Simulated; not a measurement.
# Infrared spectrum of GaAs from first principles

GaAs in the hexagonal space group P6₃mc; a = 3.948 Å and c = 6.512 Å. Zone-centre modes computed with LDA by linear response, at the computed lattice constants. Each line is drawn with a width of 6 cm⁻¹, chosen for the plot; the lines are those of transverse modes, and the longitudinal ones of polar modes lie higher.

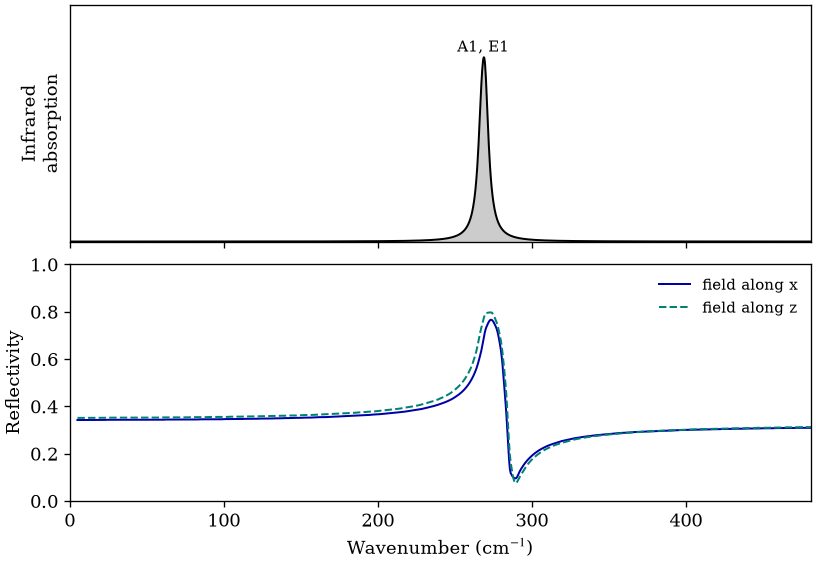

The primitive cell has four atoms, so there are 9 optical modes at the zone centre; they fall on six frequencies. The strongest infrared line is the E1 one at 269.5 cm⁻¹. The reflectivity treats each mode as an oscillator whose damping is assumed to be 2 % of its frequency.

| frequency (cm⁻¹) | modes | infrared (strongest = 100) |
| --- | --- | --- |
| 55.6 | 2 | 0 |
| 206.5 | 1 | 0 |
| 238.3 | 1 | 0 |
| 258.5 | 2 | 0 |
| 267.4 | 1 | 61 |
| 269.5 | 2 | 100 |

Measured cost: 6.8 min on 2 threads of Intel Xeon Platinum 8259CL at 2.50GHz (Skylake/Cascade Lake), shared host (DFPT phonons, LDA, GaAs, 4 atoms, k-mesh 12×12×6, cutoff 420 eV).
